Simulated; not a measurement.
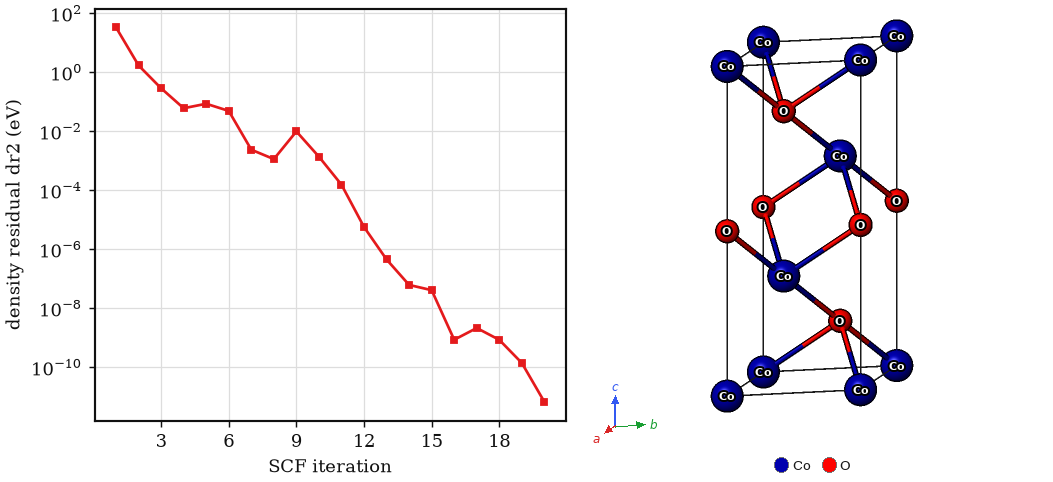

Beside the plot: the structure in its conventional cell.

The plot shows the SCF iterations of a calculation: density residual dr2.

CoO (R-3m, 2 atoms in the cell); the program, DFT PBEsol, spin-orbit coupling, plane waves, PAW; cutoff 420 eV, 18×18×18 k-mesh, Gaussian smearing of 0.1 eV, spin-polarised.

Did the calculation converge?

It converged, after 20 iterations. The residual falls unevenly and jumps up by a factor of two or more twice on the way down. The program keeps the magnetisation out of the quasi-Newton mixer until iteration 7 and then restarts the mixer with it.

Run time: the PBEsol single point with spin-orbit coupling behind this took 3.1 min (wall time) on one thread of AMD EPYC 7R43 (Zen 3). Shared host; development build.
